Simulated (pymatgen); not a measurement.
# Which form of CuNi₃?

CuNi₃ is shown here in two structures: orthorhombic Cmmm with a = 2.790 Å, b = 3.974 Å and c = 7.935 Å, and tetragonal I4/mmm with a = 3.512 Å and c = 6.938 Å; both cells were computed by DFT. Both patterns are computed, not measured: kinematic X-ray intensities for Mo Kα radiation (0.7107 Å) from 0° to 45°, with the atoms at rest and neutral spherical atoms. Lines under 1 % of the strongest are left out.

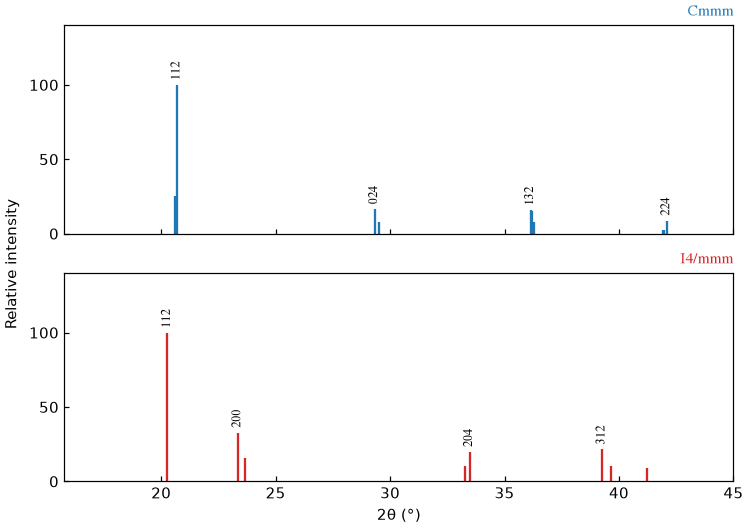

A line at 23.35° (33 %) points to I4/mmm: Cmmm has none within 0.6° of it. The Cmmm form takes 11.0 Å³ an atom, the I4/mmm form 10.7 Å³. The simulation doesn't tell which of the two is stable.

What the underlying runs cost (pymatgen, X-ray powder pattern, CuNi3): 2 runs, 1.2 s each, on 1 thread of Arm Neoverse V2, shared host.
